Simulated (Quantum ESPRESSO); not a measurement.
# How the atoms sit in ZrGeTe

ZrGeTe, tetragonal, space group P4/nmm (No. 129), with a = 3.824 Å and c = 8.469 Å. The picture shows the structure after relaxing cell and atoms with LDA in Quantum ESPRESSO.

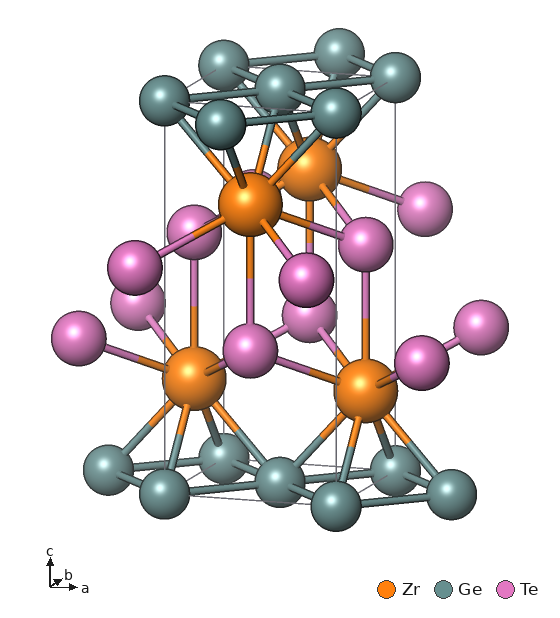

Thin lines mark the conventional cell. Atoms beyond the cell are drawn where they complete the neighbours of those inside.

Around each Zr lie five Te and four Ge, eight at 2.84–2.92 Å and one at 3.15 Å. Each Ge is bound to four Ge and four Zr. Each Te is bound to five Zr. The bonds link all atoms into one three-dimensional net.

The conventional cell holds 2 formula units in 123.8 Å³, which makes a density of 7.82 g/cm³.

Cost of the run (Quantum ESPRESSO's pw.x, cell relaxation, LDA, ZrGeTe, 6 atoms, k-mesh 6×6×4, cutoff 1088.5 eV): 13 min of wall time on 4 MPI ranks of Arm Neoverse V2, shared host.

[This study's Quantum ESPRESSO runs used version 7.5.]
